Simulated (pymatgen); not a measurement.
# Replacing Ce by Ti in Ce₅C₂Cl₉: what the powder lines tell

Ce₅C₂Cl₉ (space group P1̄, No. 2); a = 8.570 Å, b = 8.627 Å, c = 11.869 Å, α = 84.8°, β = 85.5° and γ = 61.3°. Kinematic patterns for neutrons of 1.909 Å, with 40 % of the Ce atoms replaced at random by Ti. Each pattern is scaled to its strongest line.

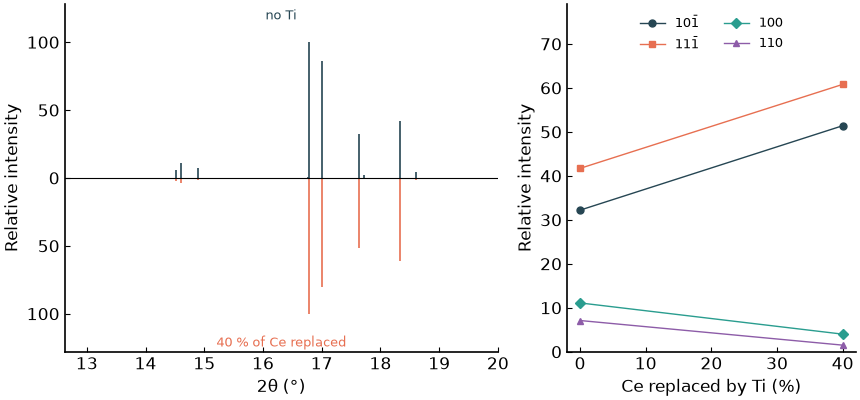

(101̄) at 17.64° changes most, from 32 % of the strongest line to 51 %. The cell was kept fixed, so the lines stay where they are; in a real solid solution the lattice constants would change too and shift them.

Values given without a source come from calculations.

Run times and hardware (pymatgen, neutron powder pattern, Ce5C2Cl9): 2 runs, 2.2 to 2.3 s each, on 1 thread of Arm Neoverse N1, shared host.
